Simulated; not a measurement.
**C₅H₁₀O₃: a spread of methods and bases**

Aim: run C₅H₁₀O₃ under a spread of inputs, and see what each costs and gives.

Computed with an electronic-structure code, Gaussian basis. Level: the settings change from run to run.

## 1. The geometry

An earlier PBE0-D4 in a triple-zeta def2 set relaxation fixed the geometry.

SMILES `C1COCOCCO1`, 18 atoms, charge 0, spin multiplicity 1.

Atoms are counted from 1 here; the program's logs count them from 0.

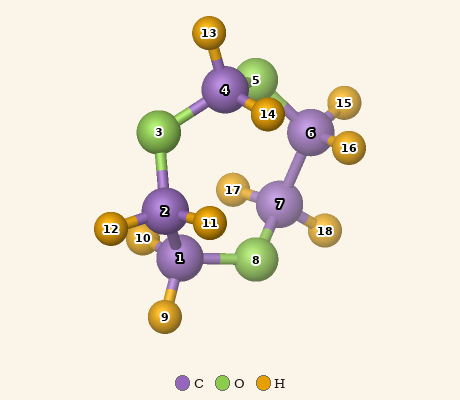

The structure; carbon purple, oxygen green, hydrogen amber; atoms are numbered from 1 in the order of the file.

## 2. revPBE0/6-31G

Set apart from the defaults: D3(BJ) with three-body dispersion, high accuracy.

Contents of in.yaml:

```yaml
crystal:
  periodic: [false, false, false]
  atoms:
    - {symbol: C, position_ang: [-1.358455, -0.633199, -0.801534]}
    - {symbol: C, position_ang: [-0.195168, -1.599564, -0.737466]}
    - {symbol: O, position_ang: [0.461235, -1.664299, 0.506417]}
    - {symbol: C, position_ang: [1.458688, -0.728967, 0.765509]}
    - {symbol: O, position_ang: [1.024532, 0.421308, 1.417664]}
    - {symbol: C, position_ang: [0.649605, 1.524587, 0.627449]}
    - {symbol: C, position_ang: [-0.780435, 1.504363, 0.131782]}
    - {symbol: O, position_ang: [-0.989640, 0.707621, -1.007317]}
    - {symbol: H, position_ang: [-1.977470, -0.911843, -1.661131]}
    - {symbol: H, position_ang: [-1.969971, -0.736529, 0.104764]}
    - {symbol: H, position_ang: [0.517929, -1.355893, -1.537653]}
    - {symbol: H, position_ang: [-0.577465, -2.607965, -0.922513]}
    - {symbol: H, position_ang: [2.146715, -1.217438, 1.458113]}
    - {symbol: H, position_ang: [1.980500, -0.461989, -0.168062]}
    - {symbol: H, position_ang: [0.777682, 2.403171, 1.266958]}
    - {symbol: H, position_ang: [1.325818, 1.630546, -0.232602]}
    - {symbol: H, position_ang: [-1.446797, 1.200418, 0.950064]}
    - {symbol: H, position_ang: [-1.047305, 2.525686, -0.160438]}
basis:
  gaussian: {orbitals: 6-31G}
hamiltonian: {xc: {name: revPBE0}, dispersion: d3bjatm}
accuracy: high
output: {forces: true}
```

On the command line:

```console
$ dft run in.yaml --threads 2 --pin off --events-out ev --progress --plain --max-ram 22528MiB --backend cpu
```

Output, cut to the lines that bear on the results:

```text
Functional definition: revPBE0
  name "revPBE0"
  cite "Zhang & Yang, Phys. Rev. Lett. 80, 890 (1998) doi:10.1103/PhysRevLett.80.890"
  cite "Adamo & Barone, J. Chem. Phys. 110, 6158 (1999) doi:10.1063/1.478522"
  cite "Perdew, Burke & Ernzerhof, Phys. Rev. Lett. 77, 3865 (1996) doi:10.1103/PhysRevLett.77.3865"
[...]
2497 factors; integrals over basis functions are off by at most 4.3e-9 eV
[...]
mean field -11478.72472449 eV, -421.8353530658 hartree, gradient 3.3e-8 eV, S^2 0.000000; 0 other end points of the search recorded, 0 dependent functions left out
[...]
reference -11478.72472708 eV, -421.8353531610 hartree; 32, 32 occupied and 60, 60 virtual orbitals, 2497 factors
Total energy: -11479.61420629 eV, -421.8680409190 hartree
Atom 0 at    -1.358455    -0.633199    -0.801534 Å, force    -0.567048    -1.084800    -0.033723 eV/Å
Atom 1 at    -0.195168    -1.599564    -0.737466 Å, force    -0.525547    -0.284963    -1.066590 eV/Å
Atom 2 at     0.461235    -1.664299     0.506417 Å, force    -0.297399    -0.840324     0.693618 eV/Å
Atom 3 at     1.458688    -0.728967     0.765509 Å, force     1.375620    -0.410560     0.089088 eV/Å
Atom 4 at     1.024532     0.421308     1.417664 Å, force    -0.033715     0.136173     1.121079 eV/Å
Atom 5 at     0.649605     1.524587     0.627449 Å, force    -0.143139     1.128163    -0.449161 eV/Å
Atom 6 at    -0.780435     1.504363     0.131782 Å, force    -0.031154     0.898739     0.831771 eV/Å
Atom 7 at    -0.989640     0.707621    -1.007317 Å, force     0.201315     0.402498    -1.047150 eV/Å
Atom 8 at    -1.977470    -0.911843    -1.661131 Å, force    -0.030989     0.010824    -0.016953 eV/Å
Atom 9 at    -1.969971    -0.736529     0.104764 Å, force    -0.012877    -0.049640     0.060884 eV/Å
Atom 10 at     0.517929    -1.355893    -1.537653 Å, force     0.012849     0.046010    -0.075227 eV/Å
Atom 11 at    -0.577465    -2.607965    -0.922513 Å, force     0.013776    -0.025044     0.002961 eV/Å
Atom 12 at     2.146715    -1.217438     1.458113 Å, force    -0.024789     0.024826    -0.041929 eV/Å
Atom 13 at     1.980500    -0.461989    -0.168062 Å, force     0.065654     0.010317    -0.064246 eV/Å
Atom 14 at     0.777682     2.403171     1.266958 Å, force     0.022411     0.006592     0.016555 eV/Å
Atom 15 at     1.325818     1.630546    -0.232602 Å, force     0.005692     0.020017    -0.086681 eV/Å
Atom 16 at    -1.446797     1.200418     0.950064 Å, force    -0.001435    -0.007678     0.079390 eV/Å
Atom 17 at    -1.047305     2.525686    -0.160438 Å, force    -0.029225     0.018851    -0.013686 eV/Å
Dipole moment:     0.003611     0.111104    -0.255941 e Å
```

It took 9.5 s on 2 threads of AMD EPYC 7R13, shared host; peak memory 0.52 GiB.

Largest force 1.438 eV/Å, dipole 1.34 D.

## 3. PBE0-DH/cc-pVTZ

This run has multiplicity 3, coordinates scaled by 1.05.

Contents of in.yaml:

```yaml
crystal:
  periodic: [false, false, false]
  atoms:
    - {symbol: C, position_ang: [-1.426378, -0.664859, -0.841611]}
    - {symbol: C, position_ang: [-0.204926, -1.679543, -0.774340]}
    - {symbol: O, position_ang: [0.484297, -1.747514, 0.531738]}
    - {symbol: C, position_ang: [1.531623, -0.765415, 0.803784]}
    - {symbol: O, position_ang: [1.075759, 0.442374, 1.488547]}
    - {symbol: C, position_ang: [0.682085, 1.600816, 0.658822]}
    - {symbol: C, position_ang: [-0.819457, 1.579581, 0.138371]}
    - {symbol: O, position_ang: [-1.039122, 0.743002, -1.057683]}
    - {symbol: H, position_ang: [-2.076344, -0.957435, -1.744188]}
    - {symbol: H, position_ang: [-2.068469, -0.773355, 0.110002]}
    - {symbol: H, position_ang: [0.543826, -1.423688, -1.614536]}
    - {symbol: H, position_ang: [-0.606338, -2.738364, -0.968638]}
    - {symbol: H, position_ang: [2.254051, -1.278309, 1.531019]}
    - {symbol: H, position_ang: [2.079525, -0.485089, -0.176465]}
    - {symbol: H, position_ang: [0.816567, 2.523329, 1.330306]}
    - {symbol: H, position_ang: [1.392109, 1.712074, -0.244232]}
    - {symbol: H, position_ang: [-1.519137, 1.260439, 0.997567]}
    - {symbol: H, position_ang: [-1.099670, 2.651970, -0.168460]}
basis:
  gaussian: {orbitals: cc-pVTZ}
magnetization: {spin_polarized: true, initial_magnetization: 2}
hamiltonian: {xc: {name: PBE0-DH}}
output: {forces: true}
```

On the command line:

```console
$ dft run in.yaml --threads 2 --pin off --events-out ev --progress --plain --max-ram 22528MiB --backend cuda --devices 0, --max-vram 18GiB
```

Output, cut to the lines that bear on the results:

```text
Functional definition: PBE0-DH
  name "PBE0-DH"
  cite "Brémond & Adamo, J. Chem. Phys. 135, 024106 (2011) doi:10.1063/1.3604569"
  cite "Perdew, Burke & Ernzerhof, Phys. Rev. Lett. 77, 3865 (1996) doi:10.1103/PhysRevLett.77.3865"
[...]
2232 factors; integrals over basis functions are off by at most 1.0e-3 eV
[...]
mean field -11464.28915966 eV, -421.3048558432 hartree, gradient 1.0e-5 eV, S^2 2.009165; 7 other end points of the search recorded, 0 dependent functions left out
8 core orbitals not correlated: weight in the atoms' cores, before any rotation towards them, 1.000 or more for the frozen orbitals, at most 0.000 for the correlated occupied ones
reference -11464.28918599 eV, -421.3048568109 hartree; 25, 23 occupied and 347, 349 virtual orbitals, 2232 factors
second order -53.00522729 eV of doubles, -0.00000000 eV of singles
[...]
Atom 8 at    -2.076344    -0.957435    -1.744188 Å, force     1.332802     0.679671     1.216930 eV/Å
Atom 9 at    -2.068469    -0.773355     0.110002 Å, force     1.326129     0.625155    -1.267516 eV/Å
Atom 10 at     0.543826    -1.423688    -1.614536 Å, force    -0.944762    -0.460075     1.317547 eV/Å
Atom 11 at    -0.606338    -2.738364    -0.968638 Å, force     0.632485     1.422015     0.437751 eV/Å
Atom 12 at     2.254051    -1.278309     1.531019 Å, force    -1.320312     0.834052    -1.092960 eV/Å
Atom 13 at     2.079525    -0.485089    -0.176465 Å, force    -0.926972    -0.391743     1.469510 eV/Å
Atom 14 at     0.816567     2.523329     1.330306 Å, force    -0.131144    -1.401359    -0.795676 eV/Å
Atom 15 at     1.392109     1.712074    -0.244232 Å, force    -0.885983    -0.237968     1.413954 eV/Å
Atom 16 at    -1.519137     1.260439     0.997567 Å, force     1.142936    -0.056628    -1.564133 eV/Å
Atom 17 at    -1.099670     2.651970    -0.168460 Å, force     0.659024    -1.807432     0.131335 eV/Å
Dipole moment:     0.108537     0.116069    -0.332347 e Å
```

Wall time 16 s (1 × H100 (card shared with other runs) with 2 threads of AMD EPYC 7R13, shared host); peak host memory 2.6 GiB.

Largest force 5.206 eV/Å, dipole 1.77 D, ⟨S²⟩ 2.009.

## 4. B2PLYP/cc-pVDZ

Options: charge +1, multiplicity 2, atoms shaken by 0.08 Å, the search for lower states set to full.

Contents of in.yaml:

```yaml
crystal:
  periodic: [false, false, false]
  atoms:
    - {symbol: C, position_ang: [-1.453285, -0.689811, -0.793514]}
    - {symbol: C, position_ang: [-0.357415, -1.534463, -0.677733]}
    - {symbol: O, position_ang: [0.383831, -1.624507, 0.422219]}
    - {symbol: C, position_ang: [1.442061, -0.765507, 0.718106]}
    - {symbol: O, position_ang: [0.989954, 0.452897, 1.449500]}
    - {symbol: C, position_ang: [0.691608, 1.441190, 0.584958]}
    - {symbol: C, position_ang: [-0.740767, 1.484726, 0.228230]}
    - {symbol: O, position_ang: [-0.850933, 0.608596, -1.072389]}
    - {symbol: H, position_ang: [-1.895257, -0.955754, -1.593124]}
    - {symbol: H, position_ang: [-1.854363, -0.911039, 0.285222]}
    - {symbol: H, position_ang: [0.638488, -1.235094, -1.525025]}
    - {symbol: H, position_ang: [-0.567852, -2.564055, -0.936630]}
    - {symbol: H, position_ang: [2.132072, -1.070976, 1.397912]}
    - {symbol: H, position_ang: [1.871738, -0.449948, -0.158024]}
    - {symbol: H, position_ang: [0.822452, 2.455555, 1.399372]}
    - {symbol: H, position_ang: [1.358894, 1.607202, -0.286187]}
    - {symbol: H, position_ang: [-1.583935, 1.151120, 0.757722]}
    - {symbol: H, position_ang: [-1.093878, 2.529217, -0.102289]}
basis:
  gaussian: {orbitals: cc-pVDZ}
total_charge: 1
magnetization: {spin_polarized: true, initial_magnetization: 1}
hamiltonian: {xc: {name: B2PLYP}}
scf: {lower_state_search: full}
output: {forces: true}
```

On the command line:

```console
$ dft run in.yaml --threads 2 --pin off --events-out ev --progress --plain --max-ram 22528MiB --backend cpu
```

Output, cut to the lines that bear on the results:

```text
Functional definition: B2PLYP
  name "B2PLYP"
  cite "Grimme, J. Chem. Phys. 124, 034108 (2006) doi:10.1063/1.2148954"
  cite "Becke, Phys. Rev. A 38, 3098 (1988) doi:10.1103/PhysRevA.38.3098"
  cite "Lee, Yang & Parr, Phys. Rev. B 37, 785 (1988) doi:10.1103/PhysRevB.37.785"
[...]
1467 factors; integrals over basis functions are off by at most 1.4e-3 eV
[...]
mean field -11452.77837927 eV, -420.8818424663 hartree, gradient 7.2e-6 eV, S^2 0.757783; 5 other end points of the search recorded, 0 dependent functions left out
8 core orbitals not correlated: weight in the atoms' cores, before any rotation towards them, 1.000 or more for the frozen orbitals, at most 0.000 for the correlated occupied ones
reference -11452.77855259 eV, -420.8818488356 hartree; 24, 23 occupied and 130, 131 virtual orbitals, 1467 factors
second order -40.75709167 eV of doubles, -0.00000000 eV of singles
[...]
Atom 8 at    -1.895257    -0.955754    -1.593124 Å, force    -4.425020    -1.792121    -6.175737 eV/Å
Atom 9 at    -1.854363    -0.911039     0.285222 Å, force    -0.761305     1.530465    -1.887186 eV/Å
Atom 10 at     0.638488    -1.235094    -1.525025 Å, force    -3.217819    -0.672968     1.078093 eV/Å
Atom 11 at    -0.567852    -2.564055    -0.936630 Å, force    -0.796673    -0.559482    -0.552738 eV/Å
Atom 12 at     2.132072    -1.070976     1.397912 Å, force     1.973121    -2.428236     2.081264 eV/Å
Atom 13 at     1.871738    -0.449948    -0.158024 Å, force     1.491050     0.893800    -2.814886 eV/Å
Atom 14 at     0.822452     2.455555     1.399372 Å, force    -0.472760    -2.179921    -2.739229 eV/Å
Atom 15 at     1.358894     1.607202    -0.286187 Å, force    -0.228480    -0.083408     0.209204 eV/Å
Atom 16 at    -1.583935     1.151120     0.757722 Å, force    -0.529459    -0.984834     2.030660 eV/Å
Atom 17 at    -1.093878     2.529217    -0.102289 Å, force     0.966112    -1.134358    -0.230848 eV/Å
Dipole moment:    -0.473421     0.334855    -0.417779 e Å
```

Run time: 71 s. Hardware: 2 threads of AMD EPYC 7R13, shared host; peak memory 1 GiB.

Largest force 10.516 eV/Å, ⟨S²⟩ 0.758.

## 5. r2SCAN/def2-SVPD

This run has a grid of angular degree 23, rVV10 dispersion, the search for lower states set to full.

Contents of in.yaml:

```yaml
crystal:
  periodic: [false, false, false]
  atoms:
    - {symbol: C, position_ang: [-1.358455, -0.633199, -0.801534]}
    - {symbol: C, position_ang: [-0.195168, -1.599564, -0.737466]}
    - {symbol: O, position_ang: [0.461235, -1.664299, 0.506417]}
    - {symbol: C, position_ang: [1.458688, -0.728967, 0.765509]}
    - {symbol: O, position_ang: [1.024532, 0.421308, 1.417664]}
    - {symbol: C, position_ang: [0.649605, 1.524587, 0.627449]}
    - {symbol: C, position_ang: [-0.780435, 1.504363, 0.131782]}
    - {symbol: O, position_ang: [-0.989640, 0.707621, -1.007317]}
    - {symbol: H, position_ang: [-1.977470, -0.911843, -1.661131]}
    - {symbol: H, position_ang: [-1.969971, -0.736529, 0.104764]}
    - {symbol: H, position_ang: [0.517929, -1.355893, -1.537653]}
    - {symbol: H, position_ang: [-0.577465, -2.607965, -0.922513]}
    - {symbol: H, position_ang: [2.146715, -1.217438, 1.458113]}
    - {symbol: H, position_ang: [1.980500, -0.461989, -0.168062]}
    - {symbol: H, position_ang: [0.777682, 2.403171, 1.266958]}
    - {symbol: H, position_ang: [1.325818, 1.630546, -0.232602]}
    - {symbol: H, position_ang: [-1.446797, 1.200418, 0.950064]}
    - {symbol: H, position_ang: [-1.047305, 2.525686, -0.160438]}
basis:
  gaussian: {orbitals: def2-SVPD, final_grid: {core_spheres: 8, valence_spheres: 7, degree: 23}}
hamiltonian: {xc: {name: r2SCAN}, dispersion: rvv10}
scf: {lower_state_search: full}
```

Launched as before.

Output, cut to the lines that bear on the results:

```text
Functional definition: r2SCAN+rVV10
  name "r2SCAN+rVV10"
  cite "Furness, Kaplan, Ning, Perdew & Sun, J. Phys. Chem. Lett. 11, 8208 (2020) doi:10.1021/acs.jpclett.0c02405"
  cite "Furness, Kaplan, Ning, Perdew & Sun, J. Phys. Chem. Lett. 11, 9248 (2020) doi:10.1021/acs.jpclett.0c03077"
  cite "Vydrov & Van Voorhis, J. Chem. Phys. 133, 244103 (2010) doi:10.1063/1.3521275"
  cite "Sabatini, Gorni & de Gironcoli, Phys. Rev. B 87, 041108(R) (2013) doi:10.1103/PhysRevB.87.041108"
  cite "Ning et al., Phys. Rev. B 106, 075422 (2022) doi:10.1103/PhysRevB.106.075422"
  parent "r2scan"
[...]
2040 factors; their error is unknown
[...]
mean field -11471.43083456 eV, -421.5673075550 hartree, gradient 2.5e-5 eV, S^2 0.000000; 0 other end points of the search recorded, 0 dependent functions left out
reference -11471.43084928 eV, -421.5673080960 hartree; 32, 32 occupied and 217, 217 virtual orbitals, 2040 factors
Total energy: -11471.43084928 eV, -421.5673080960 hartree
```

It took 9.6 s on 2 threads of AMD EPYC 7R13, shared host; peak memory 0.45 GiB.

## 6. B97M-V/def2-SVP

Set apart from the defaults: high accuracy.

Changes to in.yaml since step 5:

```diff
@@ -22,4 +22,5 @@
 basis:
-  gaussian: {orbitals: def2-SVPD, final_grid: {core_spheres: 8, valence_spheres: 7, degree: 23}}
-hamiltonian: {xc: {name: r2SCAN}, dispersion: rvv10}
-scf: {lower_state_search: full}
+  gaussian: {orbitals: def2-SVP}
+hamiltonian: {xc: {name: B97M-V}}
+accuracy: high
+output: {forces: true}
```

The command is unchanged.

Output:

```text
Functional definition: B97M-V
  name "B97M-V"
  cite "Mardirossian & Head-Gordon, J. Chem. Phys. 142, 074111 (2015) doi:10.1063/1.4907719"
  cite "Becke, J. Chem. Phys. 107, 8554 (1997) doi:10.1063/1.475007"
  cite "Vydrov & Van Voorhis, J. Chem. Phys. 133, 244103 (2010) doi:10.1063/1.3521275"
  # Of w^i u^j: cxij and so on, Table III.
  parameter cx00 = 1.000
  parameter cx01 = 1.308
  parameter cx02 = 1.901
  parameter cx10 = 0.416
  parameter cx11 = 3.070
  parameter css00 = 1.000
  parameter css02 = -1.855
  parameter css10 = -5.668
  parameter css32 = -20.497
  parameter css42 = -20.364
  parameter cos00 = 1.000
  parameter cos01 = 1.573
  parameter cos03 = -6.298
  parameter cos10 = 2.535
  parameter cos32 = -6.427
  parameter b = 6.0
  parameter c = 0.01
  gx(w, u) = cx00 + cx01*u + cx02*u^2 + (cx10 + cx11*u)*w
  gss(w, u) = css00 + css02*u^2 + css10*w + (css32*w^3 + css42*w^4)*u^2
  gos(w, u) = cos00 + cos01*u + cos03*u^3 + cos10*w + cos32*w^3*u^2
  exchange = spin_sum(e_x_unif_s*gx(b97_w, b97_u_x))
  correlation = spin_sum(e_c_pw_mod_same_spin*gss(b97_w, b97_u_same))
      + integral(e_c_pw_mod_opposite_spin*gos(b97_w_opposite, b97_u_opposite)) + vv10(b, c)
4124 factors; integrals over basis functions are off by at most 8.9e-9 eV
mean field evaluation 1: about -11469.7158 eV, gradient 5.7e1 eV
mean field evaluation 2: about -11464.6466 eV, gradient 7.5e1 eV
mean field evaluation 4: about -11477.2397 eV, gradient 3.6e0 eV
mean field evaluation 8: about -11477.2531 eV, gradient 1.3e-1 eV
mean field evaluation 16: about -11477.2532 eV, gradient 5.6e-5 eV
mean field -11477.25317903 eV, -421.7812747677 hartree, gradient 3.1e-8 eV, S^2 0.000000; 0 other end points of the search recorded, 0 dependent functions left out
the calculation of the forces begins
reference -11477.25318533 eV, -421.7812749991 hartree; 32, 32 occupied and 130, 130 virtual orbitals, 4124 factors
Total energy: -11477.25318533 eV, -421.7812749991 hartree
Atom 0 at    -1.358455    -0.633199    -0.801534 Å, force     0.239445     0.073275    -0.074555 eV/Å
Atom 1 at    -0.195168    -1.599564    -0.737466 Å, force    -0.103394     0.088991     0.208751 eV/Å
Atom 2 at     0.461235    -1.664299     0.506417 Å, force     0.015945     0.073808    -0.024803 eV/Å
Atom 3 at     1.458688    -0.728967     0.765509 Å, force    -0.271640     0.023903     0.112943 eV/Å
Atom 4 at     1.024532     0.421308     1.417664 Å, force    -0.012367    -0.033059    -0.070911 eV/Å
Atom 5 at     0.649605     1.524587     0.627449 Å, force    -0.168784    -0.151876     0.103298 eV/Å
Atom 6 at    -0.780435     1.504363     0.131782 Å, force     0.193957    -0.093080    -0.147453 eV/Å
Atom 7 at    -0.989640     0.707621    -1.007317 Å, force     0.051469    -0.046830     0.074941 eV/Å
Atom 8 at    -1.977470    -0.911843    -1.661131 Å, force    -0.097216    -0.044505    -0.091286 eV/Å
Atom 9 at    -1.969971    -0.736529     0.104764 Å, force    -0.091269    -0.044092     0.128537 eV/Å
Atom 10 at     0.517929    -1.355893    -1.537653 Å, force     0.082502     0.039668    -0.138591 eV/Å
Atom 11 at    -0.577465    -2.607965    -0.922513 Å, force    -0.032086    -0.119529    -0.044138 eV/Å
Atom 12 at     2.146715    -1.217438     1.458113 Å, force     0.102221    -0.059811     0.073222 eV/Å
Atom 13 at     1.980500    -0.461989    -0.168062 Å, force     0.114227     0.034935    -0.150519 eV/Å
Atom 14 at     0.777682     2.403171     1.266958 Å, force     0.031100     0.113832     0.057624 eV/Å
Atom 15 at     1.325818     1.630546    -0.232602 Å, force     0.081863     0.037625    -0.139467 eV/Å
Atom 16 at    -1.446797     1.200418     0.950064 Å, force    -0.085828    -0.024057     0.137406 eV/Å
Atom 17 at    -1.047305     2.525686    -0.160438 Å, force    -0.050147     0.130802    -0.014999 eV/Å
Dipole moment:    -0.005259     0.085840    -0.192777 e Å
```

Wall time 69 s (2 threads of AMD EPYC 7R13, shared host); peak memory 1.3 GiB.

Largest force 0.295 eV/Å, dipole 1.01 D.

## 7. r2SCAN50/x2c-TZVPPall

This run has coordinates scaled by 1.12, a grid of angular degree 47, a point charge of 2.00 e beside it.

Contents of in.yaml:

```yaml
crystal:
  periodic: [false, false, false]
  atoms:
    - {symbol: C, position_ang: [-1.521470, -0.709183, -0.897718]}
    - {symbol: C, position_ang: [-0.218588, -1.791512, -0.825962]}
    - {symbol: O, position_ang: [0.516583, -1.864015, 0.567187]}
    - {symbol: C, position_ang: [1.633731, -0.816443, 0.857370]}
    - {symbol: O, position_ang: [1.147476, 0.471865, 1.587783]}
    - {symbol: C, position_ang: [0.727558, 1.707537, 0.702743]}
    - {symbol: C, position_ang: [-0.874087, 1.684886, 0.147595]}
    - {symbol: O, position_ang: [-1.108397, 0.792535, -1.128195]}
    - {symbol: H, position_ang: [-2.214767, -1.021264, -1.860467]}
    - {symbol: H, position_ang: [-2.206367, -0.824912, 0.117336]}
    - {symbol: H, position_ang: [0.580081, -1.518601, -1.722172]}
    - {symbol: H, position_ang: [-0.646761, -2.920921, -1.033214]}
    - {symbol: H, position_ang: [2.404321, -1.363530, 1.633087]}
    - {symbol: H, position_ang: [2.218160, -0.517428, -0.188230]}
    - {symbol: H, position_ang: [0.871004, 2.691551, 1.418993]}
    - {symbol: H, position_ang: [1.484916, 1.826212, -0.260514]}
    - {symbol: H, position_ang: [-1.620412, 1.344469, 1.064071]}
    - {symbol: H, position_ang: [-1.172981, 2.828768, -0.179691]}
basis:
  gaussian: {orbitals: x2c-TZVPPall, final_grid: {core_spheres: 20, valence_spheres: 16, degree: 47}, point_charges: [{charge: 2.00, position_ang: [7.096, 0.135, 0.351]}]}
hamiltonian: {xc: {name: r2SCAN50}}
```

On the command line:

```console
$ dft run in.yaml --threads 2 --pin off --events-out ev --progress --plain --max-ram 22528MiB --backend cuda --devices 0, --max-vram 18GiB
```

Output, cut to the lines that bear on the results:

```text
Functional definition: r2SCAN50
  name "r2SCAN50"
  cite "Bursch, Neugebauer, Ehlert & Grimme, J. Chem. Phys. 156, 134105 (2022) doi:10.1063/5.0086040"
  cite "Furness, Kaplan, Ning, Perdew & Sun, J. Phys. Chem. Lett. 11, 8208 (2020) doi:10.1021/acs.jpclett.0c02405"
  cite "Furness, Kaplan, Ning, Perdew & Sun, J. Phys. Chem. Lett. 11, 9248 (2020) doi:10.1021/acs.jpclett.0c03077"
  parent r2scan
[...]
2226 factors; their error is unknown
[...]
mean field -11483.22963955 eV, -422.0009056409 hartree, gradient 3.4e-5 eV, S^2 0.000000; 0 other end points of the search recorded, 0 dependent functions left out
reference -11483.22964834 eV, -422.0009059640 hartree; 32, 32 occupied and 356, 356 virtual orbitals, 2226 factors
Total energy: -11483.22964834 eV, -422.0009059640 hartree
Relativity: scalar
```

It took 3.7 s on 1 × H100 (card shared with other runs) with 2 threads of AMD EPYC 7R13, shared host; peak host memory 0.96 GiB.

(Part 1 of 2 ends here.)
